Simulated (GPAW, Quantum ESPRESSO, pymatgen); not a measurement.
**HfV2: a ladder of relaxations against experiment**

The experiment: a structure determination of HfV2 (Journal of the Less-Common Metals 15 13 1968; from the Crystallography Open Database) gives coordinates of symmetry Fd-3m and, in the standard setting, a = 7.3980 Å; the temperature isn't stated. Of 2 other database entries left by a screen for date, conditions and known doubts (one for each paper, copies merged, outliers from papers on other subjects dropped), 2 agree within 0.3 % on the edges; their volumes differ by -0.5 to +0.6 %. The runs start from another database entry of the same phase, one of these (a = 7.3870 Å). The calculations give a static lattice, without the thermal and zero-point expansion that the measured cell holds, so a cell somewhat smaller than measured can be the better one. How near does each level of theory come, and at what cost?

Method: plane-wave DFT, scalar-relativistic, without spin-orbit coupling; levels PBEsol, LDA, vdW-DF-cx, rVV10 and PBEsol-D3(BJ), program as each step says, in Quantum ESPRESSO 7.5.

### 1. Starting point

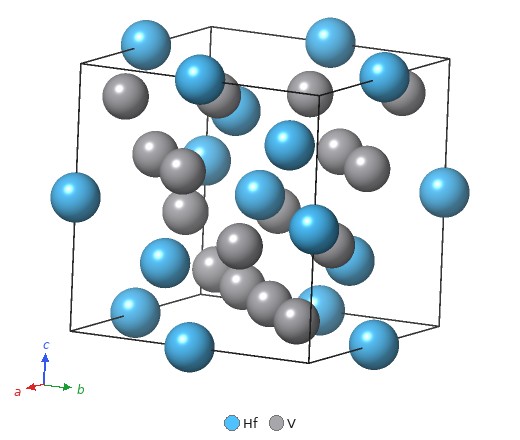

The starting structure, seen from a free direction (hafnium blue, vanadium grey). This picture shows the conventional cell, with its axes. Some periodic images of atoms are drawn too.

### 2. PBEsol, the base run (Quantum ESPRESSO, GBRV 1.5 ultrasoft)

PBEsol is the base level; it sets the cell against which the other runs are read. The cutoff is 544 eV.

Contents of pw.in:

```
&control
  calculation = 'vc-relax'
  pseudo_dir = './'
  outdir = './tmp'
  disk_io = 'none'
  tstress = .true.
  tprnfor = .true.
  forc_conv_thr = 3.89e-04
  etot_conv_thr = 1.0e-4
  nstep = 60
/
&system
  ibrav = 0
  nat = 6
  ntyp = 2
  ecutwfc = 40
  ecutrho = 240
  occupations = 'smearing'
  smearing = 'fd'
  degauss = 0.00367
  nspin = 2
  starting_magnetization(2) = 0.40
/
&electrons
  conv_thr = 3.0e-08
  mixing_beta = 0.4
  electron_maxstep = 120
/
&ions
/
&cell
  press_conv_thr = 0.15
/
ATOMIC_SPECIES
  Hf 178.490 hf_pbesol_v1.uspp.F.UPF
  V 50.941 v_pbesol_v1.4.uspp.F.UPF
CELL_PARAMETERS angstrom
  0.00000000 3.69350000 3.69350000
  3.69350000 0.00000000 3.69350000
  3.69350000 3.69350000 0.00000000
ATOMIC_POSITIONS crystal
  Hf 0.00000000 0.00000000 0.00000000
  Hf 0.25000000 0.25000000 0.25000000
  V 0.62500000 0.62500000 0.62500000
  V 0.12500000 0.62500000 0.62500000
  V 0.62500000 0.62500000 0.12500000
  V 0.62500000 0.12500000 0.62500000
K_POINTS automatic
  8 8 8 0 0 0
```

Started as:

```
$ OMP_NUM_THREADS=1 mpirun -n 8 pw.x -nk 8 -in pw.in > pw.x.log
```

What it wrote:

```text
Program PWSCF v.7.5 starts

     This program is part of the open-source Quantum ESPRESSO suite
     for quantum simulation of materials; please cite
         "P. Giannozzi et al., J. Phys.:Condens. Matter 21 395502 (2009);
         "P. Giannozzi et al., J. Phys.:Condens. Matter 29 465901 (2017);
         "P. Giannozzi et al., J. Chem. Phys. 152 154105 (2020);
          URL
     in publications or presentations arising from this work. More details at

     Parallel version (MPI & OpenMP), running on       8 processor cores
     Number of MPI processes:                 8
     Threads/MPI process:                     1

     MPI processes distributed on     1 nodes
     196867 MiB available memory on the printing compute node when the environment starts

     Current dimensions of program PWSCF are:
     Max number of different atomic species (ntypx) = 10
     Max number of k-points (npk) =  40000
     Max angular momentum in pseudopotentials (lmaxx) =  4
     Message from routine setup:
     using ibrav=0 with symmetry is DISCOURAGED, use correct ibrav instead

     K-points division:     npool     =       8
     Subspace diagonalization in iterative solution of the eigenvalue problem:
     a serial algorithm will be used

     G-vector sticks info
     --------------------
     sticks:   dense  smooth     PW     G-vecs:    dense   smooth      PW
     Sum        1627    1069    313                42735    23289    3719

     Using Slab Decomposition

     bravais-lattice index     =            0
     lattice parameter (alat)  =       9.8708  a.u.
     unit-cell volume          =     680.0501 (a.u.)^3
     number of atoms/cell      =            6
     number of atomic types    =            2
     number of electrons       =        76.00
     number of Kohn-Sham states=           46
     kinetic-energy cutoff     =      40.0000  Ry
     charge density cutoff     =     240.0000  Ry
     scf convergence threshold =      3.0E-08
     mixing beta               =       0.4000
     number of iterations used =            8  plain     mixing
     energy convergence thresh.=      1.0E-04
     force convergence thresh. =      3.9E-04
     press convergence thresh. =      1.5E-01
     Exchange-correlation= SLA  PW   PSX  PSC
                           (   1   4  10   8   0   0   0)
     nstep                     =           60

     celldm(1)=   9.870791  celldm(2)=   0.000000  celldm(3)=   0.000000
     celldm(4)=   0.000000  celldm(5)=   0.000000  celldm(6)=   0.000000

     crystal axes: (cart. coord. in units of alat)
               a(1) = (   0.000000   0.707107   0.707107 )
               a(2) = (   0.707107   0.000000   0.707107 )
               a(3) = (   0.707107   0.707107   0.000000 )

     reciprocal axes: (cart. coord. in units 2 pi/alat)
               b(1) = ( -0.707107  0.707107  0.707107 )
               b(2) = (  0.707107 -0.707107  0.707107 )
               b(3) = (  0.707107  0.707107 -0.707107 )

     PseudoPot. # 1 for Hf read from file:
     ./hf_pbesol_v1.uspp.F.UPF
     Pseudo is Ultrasoft + core correction, Zval = 12.0
     Generated by new atomic code, or converted to UPF format
     Using radial grid of  921 points,  8 beta functions with:
                l(1) =   0
                l(2) =   0
                l(3) =   0
                l(4) =   1
                l(5) =   1
                l(6) =   2
                l(7) =   2
                l(8) =   3
     Q(r) pseudized with  6 coefficients,  rinner =    1.200   1.200   1.200
                                                       1.200   1.200   1.200
                                                       1.200

     PseudoPot. # 2 for V  read from file:
     ./v_pbesol_v1.4.uspp.F.UPF
     Pseudo is Ultrasoft + core correction, Zval = 13.0
     Generated by new atomic code, or converted to UPF format
     Using radial grid of  853 points,  6 beta functions with:
                l(1) =   0
                l(2) =   0
[...]
Q(r) pseudized with  8 coefficients,  rinner =    1.100   1.100   1.100
                                                       1.100   1.100

     atomic species   valence    mass     pseudopotential
     Hf               12.00   178.49000     Hf( 1.00)
     V                13.00    50.94100     V ( 1.00)

     Starting magnetic structure
     atomic species   magnetization
     Hf              0.000
     V               0.400

     48 Sym. Ops., with inversion, found (24 have fractional translation)

   Cartesian axes

     site n.     atom                  positions (alat units)
         1        Hf     tau(   1) = (   0.0000000   0.0000000   0.0000000  )
         2        Hf     tau(   2) = (   0.3535534   0.3535534   0.3535534  )
         3        V      tau(   3) = (   0.8838835   0.8838835   0.8838835  )
         4        V      tau(   4) = (   0.8838835   0.5303301   0.5303301  )
         5        V      tau(   5) = (   0.5303301   0.5303301   0.8838835  )
         6        V      tau(   6) = (   0.5303301   0.8838835   0.5303301  )

     number of k points=    29  Fermi-Dirac smearing, width (Ry)=  0.0037
     [... k-point list left out ...]

     Dense  grid:    42735 G-vectors     FFT dimensions: (  60,  60,  60)

[...]
Hf              0.000
     V               0.000

     48 Sym. Ops., with inversion, found (24 have fractional translation)

   Cartesian axes

     site n.     atom                  positions (alat units)
         1        Hf     tau(   1) = (   0.0000000   0.0000000   0.0000000  )
         2        Hf     tau(   2) = (   0.3454376   0.3454376   0.3454376  )
         3        V      tau(   3) = (   0.8635939   0.8635939   0.8635939  )
         4        V      tau(   4) = (   0.8635939   0.5181563   0.5181563  )
         5        V      tau(   5) = (   0.5181563   0.5181563   0.8635939  )
         6        V      tau(   6) = (   0.5181563   0.8635939   0.5181563  )

     number of k points=    29  Fermi-Dirac smearing, width (Ry)=  0.0037
     [... k-point list left out ...]

     Dense  grid:    39693 G-vectors     FFT dimensions: (  48,  48,  48)

     Smooth grid:    21595 G-vectors     FFT dimensions: (  40,  40,  40)

     Estimated max dynamical RAM per process >     107.65 MB

     Estimated total dynamical RAM >     725.51 MB

     Check: negative core charge=   -0.000014
     Generating pointlists ...

     Initial potential from superposition of free atoms

     starting charge      71.9954, renormalised to      76.0000

[...]
Starting wfcs are   66 randomized atomic wfcs

[...]
per-process dynamical memory:    80.6 Mb

     Self-consistent Calculation

[...]
c_bands:  1 eigenvalues not converged
     c_bands:  1 eigenvalues not converged
     c_bands:  1 eigenvalues not converged
     c_bands:  1 eigenvalues not converged
[...]
total energy              =    -896.98601907 Ry
[...]
iteration # 20     ecut=    40.00 Ry     beta= 0.40
     Davidson diagonalization with overlap
     ethr =  5.36E-10,  avg # of iterations =  4.4

[...]
total cpu time spent up to now is      214.9 secs

     total energy              =    -896.98601914 Ry
     estimated scf accuracy    <          5.4E-10 Ry

     total magnetization       =     0.00 Bohr mag/cell
     absolute magnetization    =     0.00 Bohr mag/cell

     iteration # 21     ecut=    40.00 Ry     beta= 0.40
     Davidson diagonalization with overlap
     c_bands:  2 eigenvalues not converged
     ethr =  7.10E-13,  avg # of iterations =  8.4

[...]
total cpu time spent up to now is      218.0 secs

     total energy              =    -896.98601915 Ry
     estimated scf accuracy    <          3.3E-10 Ry

     total magnetization       =     0.00 Bohr mag/cell
     absolute magnetization    =     0.00 Bohr mag/cell

     iteration # 22     ecut=    40.00 Ry     beta= 0.40
     Davidson diagonalization with overlap
     ethr =  4.33E-13,  avg # of iterations =  6.7

     negative rho (up, down):  1.154E-01 1.154E-01

     total cpu time spent up to now is      221.0 secs

     total energy              =    -896.98601915 Ry
     estimated scf accuracy    <       0.00000001 Ry

     total magnetization       =     0.00 Bohr mag/cell
     absolute magnetization    =     0.00 Bohr mag/cell

     iteration # 23     ecut=    40.00 Ry     beta= 0.40
     Davidson diagonalization with overlap
     ethr =  4.33E-13,  avg # of iterations =  3.4

     negative rho (up, down):  1.154E-01 1.154E-01

     total cpu time spent up to now is      223.1 secs

     total energy              =    -896.98601915 Ry
     estimated scf accuracy    <          5.8E-09 Ry

     total magnetization       =     0.00 Bohr mag/cell
     absolute magnetization    =     0.00 Bohr mag/cell

     iteration # 24     ecut=    40.00 Ry     beta= 0.40
     Davidson diagonalization with overlap
     ethr =  4.33E-13,  avg # of iterations =  4.9

     negative rho (up, down):  1.154E-01 1.154E-01

     Magnetic moment per site  (integrated on atomic sphere of radius R)
[...]
atom   2 (R=0.238)  charge= 10.0234  magn= -0.0000
     atom   3 (R=0.203)  charge= 11.2867  magn=  0.0000
     atom   4 (R=0.203)  charge= 11.2867  magn=  0.0000
     atom   5 (R=0.203)  charge= 11.2867  magn=  0.0000
     atom   6 (R=0.203)  charge= 11.2867  magn=  0.0000

     total cpu time spent up to now is      225.7 secs

     End of self-consistent calculation
     [... eigenvalues left out ...]
     the Fermi energy is    16.1040 ev

!    total energy              =    -896.98601915 Ry
     estimated scf accuracy    <          1.6E-10 Ry
     smearing contrib. (-TS)   =      -0.00781805 Ry
     internal energy E=F+TS    =    -896.97820110 Ry

     The total energy is F=E-TS. E is the sum of the following terms:
     one-electron contribution =    -246.34525681 Ry
     hartree contribution      =     158.16705790 Ry
     xc contribution           =    -228.58997875 Ry
     ewald contribution        =    -580.21002344 Ry

     total magnetization       =     0.00 Bohr mag/cell
     absolute magnetization    =     0.00 Bohr mag/cell

     convergence has been achieved in  24 iterations

     negative rho (up, down):  1.154E-01 1.154E-01

     Forces acting on atoms (cartesian axes, Ry/au):

[...]
atom    2 type  1   force =     0.00000000   -0.00000000    0.00000000
     atom    3 type  2   force =     0.00000000   -0.00000000    0.00000000
     atom    4 type  2   force =    -0.00000000   -0.00000000   -0.00000000
     atom    5 type  2   force =    -0.00000000    0.00000000   -0.00000000
     atom    6 type  2   force =    -0.00000000   -0.00000000    0.00000000

     Total force =     0.000000     Total SCF correction =     0.000000

     Computing stress (Cartesian axis) and pressure

     negative rho (up, down):  1.154E-01 1.154E-01
          total   stress  (Ry/bohr**3)                   (kbar)     P=       -0.87
  -0.00000592   0.00000000  -0.00000000           -0.87        0.00       -0.00
   0.00000000  -0.00000592  -0.00000000            0.00       -0.87       -0.00
  -0.00000000   0.00000000  -0.00000592           -0.00        0.00       -0.87

     Message from routine punch:
     Nothing written, as per user request (disk_io='none')

     [... timings left out ...]
=------------------------------------------------------------------------------=
   JOB DONE.
=------------------------------------------------------------------------------=
```

The job ended after 3.8 min (8 MPI ranks of Arm Neoverse V2, shared host; peak memory 1.3 GiB).

The steps of the relaxation:

```csv
step,energy less that of the first step (eV),largest force (eV/Å),volume (Å³)
1,0.0000,0.0000,100.77
2,-0.1954,0.0000,95.94
3,-0.2144,0.0000,93.81
4,-0.2146,0.0000,93.99
5,-0.2018,0.0000,93.99
```

```csv
"conventional cell, symmetrised",before,after,change
a (Å),7.387,7.217,-2.3 %
b (Å),7.387,7.217,-2.3 %
c (Å),7.387,7.217,-2.3 %
volume (Å³/atom),16.80,15.67,-6.7 %
```

The relaxed structure:

```
Hf V
1.0
     0.00000    3.60872    3.60872
     3.60872    0.00000    3.60872
     3.60872    3.60872    0.00000
Hf V
2 4
Direct
  0.00000 0.00000 0.00000
  0.25000 0.25000 0.25000
  0.62500 0.62500 0.62500
  0.12500 0.62500 0.62500
  0.62500 0.62500 0.12500
  0.62500 0.12500 0.62500
```

Quantum ESPRESSO ends a cell relaxation with one calculation on a basis chosen anew, whose energy isn't comparable with those of the walk. The program keeps the symmetry of the start, so no distortion to lower symmetry was tested.

Conventional cell: a = 7.2174 Å (-2.44 %); volume 15.665 Å³ an atom; the starting moments died out.

PBEsol: volume error -7.1 %.

### 3. LDA

The local density approximation comes next; it usually gives cells that are too small.

pw.in: that of step 2 with these lines changed.

```diff
@@ -34,4 +34,4 @@
 ATOMIC_SPECIES
-  Hf 178.490 hf_pbesol_v1.uspp.F.UPF
-  V 50.941 v_pbesol_v1.4.uspp.F.UPF
+  Hf 178.490 hf_lda_v1.uspp.F.UPF
+  V 50.941 v_lda_v1.4.uspp.F.UPF
 CELL_PARAMETERS angstrom
```

What it wrote:

```text
[banner, memory and clock lines left out]
Program PWSCF v.7.5 starts

          URL

     Message from routine setup:
     using ibrav=0 with symmetry is DISCOURAGED, use correct ibrav instead

     G-vector sticks info

     bravais-lattice index     =            0
     lattice parameter (alat)  =       9.8708  a.u.
     unit-cell volume          =     680.0501 (a.u.)^3
     number of atoms/cell      =            6
[...]
Computing stress (Cartesian axis) and pressure

     negative rho (up, down):  1.137E-01 1.137E-01
          total   stress  (Ry/bohr**3)                   (kbar)     P=       -1.27
[...]
-0.00000000  -0.00000866  -0.00000000           -0.00       -1.27       -0.00
   0.00000000  -0.00000000  -0.00000866            0.00       -0.00       -1.27

     Message from routine punch:
     Nothing written, as per user request (disk_io='none')

     [... timings left out ...]
[key lines of the parts left out:]
!    total energy              =    -897.47109059 Ry
total magnetization       =     0.00 Bohr mag/cell
the Fermi energy is    16.5824 ev
convergence has been achieved in  22 iterations
```

Run time: 4.4 min. Hardware: 8 MPI ranks; peak memory 1.2 GiB; 35 min of CPU time.

Conventional cell: a = 7.1356 Å (-3.55 %); volume 15.139 Å³ an atom; the starting moments died out.

LDA: volume error -10.3 %, against -7.1 % for PBEsol; the edges move by 1.13 % at most.

### 4. vdW-DF-cx

vdW-DF-cx is a nonlocal functional that holds dispersion in the density itself; it runs on the PBE potentials.

pw.in: that of step 3 with these lines changed.

```diff
@@ -20,2 +20,3 @@
   degauss = 0.00367
+  input_dft = 'vdw-df-cx'
   nspin = 2
@@ -34,4 +35,4 @@
 ATOMIC_SPECIES
-  Hf 178.490 hf_lda_v1.uspp.F.UPF
-  V 50.941 v_lda_v1.4.uspp.F.UPF
+  Hf 178.490 hf_pbe_v1.uspp.F.UPF
+  V 50.941 v_pbe_v1.4.uspp.F.UPF
 CELL_PARAMETERS angstrom
```

What it wrote:

```text
[banner, memory and clock lines left out]
Program PWSCF v.7.5 starts

          URL

     IMPORTANT: XC functional enforced from input :
     Exchange-correlation= VDW-DF-CX
                           (   1   4  27   0   1   0   0)
     Any further DFT definition will be discarded
     Please, verify this is what you really want

     Message from routine setup:
[...]
[... timings left out ...]
Note: The following floating-point exceptions are signalling: IEEE_UNDERFLOW_FLAG
Note: The following floating-point exceptions are signalling: IEEE_UNDERFLOW_FLAG
Note: The following floating-point exceptions are signalling: IEEE_UNDERFLOW_FLAG
[...]
Note: The following floating-point exceptions are signalling: IEEE_UNDERFLOW_FLAG
Note: The following floating-point exceptions are signalling: IEEE_UNDERFLOW_FLAG
[key lines of the parts left out:]
!    total energy              =    -895.78524654 Ry
total magnetization       =    -0.00 Bohr mag/cell
the Fermi energy is    16.1421 ev
convergence has been achieved in  22 iterations
```

Run time: 4.4 min. Hardware: 8 MPI ranks; peak memory 2.3 GiB; 35 min of CPU time.

Conventional cell: a = 7.2140 Å (-2.49 %); volume 15.643 Å³ an atom; the starting moments died out.

vdW-DF-cx: volume error -7.3 %, against -7.1 % for PBEsol; the edges move by 0.05 % at most.

### 5. rVV10

rVV10 joins a stiff exchange to a nonlocal correlation term; it runs on the PBE potentials.

pw.in: that of step 4 with these lines changed.

```diff
@@ -20,3 +20,3 @@
   degauss = 0.00367
-  input_dft = 'vdw-df-cx'
+  input_dft = 'rvv10'
   nspin = 2
```

What it wrote:

```text
[banner, memory and clock lines left out]
Program PWSCF v.7.5 starts

          URL

     IMPORTANT: XC functional enforced from input :
     Exchange-correlation= RVV10
                           (   1   4  13   4  26   0   0)
     Any further DFT definition will be discarded
     Please, verify this is what you really want

     Message from routine setup:
[...]
Computing stress (Cartesian axis) and pressure

     negative rho (up, down):  1.127E-01 1.127E-01
          total   stress  (Ry/bohr**3)                   (kbar)     P=       -0.32
[...]
-0.00000000  -0.00000216  -0.00000000           -0.00       -0.32       -0.00
  -0.00000000  -0.00000000  -0.00000216           -0.00       -0.00       -0.32

     Message from routine punch:
     Nothing written, as per user request (disk_io='none')

     [... timings left out ...]
[key lines of the parts left out:]
!    total energy              =    -899.15662556 Ry
total magnetization       =     0.00 Bohr mag/cell
the Fermi energy is    15.4256 ev
convergence has been achieved in  41 iterations
```

The job ended after 4.9 min (8 MPI ranks; peak memory 2.3 GiB).

Conventional cell: a = 7.3347 Å (-0.86 %); volume 16.442 Å³ an atom; the starting moments died out.

rVV10: volume error -2.5 %, against -7.1 % for PBEsol; the edges move by 1.63 % at most.

(Continued in part 2 of 2.)

[Logs are printed without paths, hosts, clocks, repeated set-up lines and the standing remarks that a program may print on its own settings, such as how far it seeks lower states.]

[Hosts, paths, dates, database ids (printed as entryN), source tags and the programs' standing remarks are cut or masked in the printed files.]

[Quantum ESPRESSO's closing line is left out.]
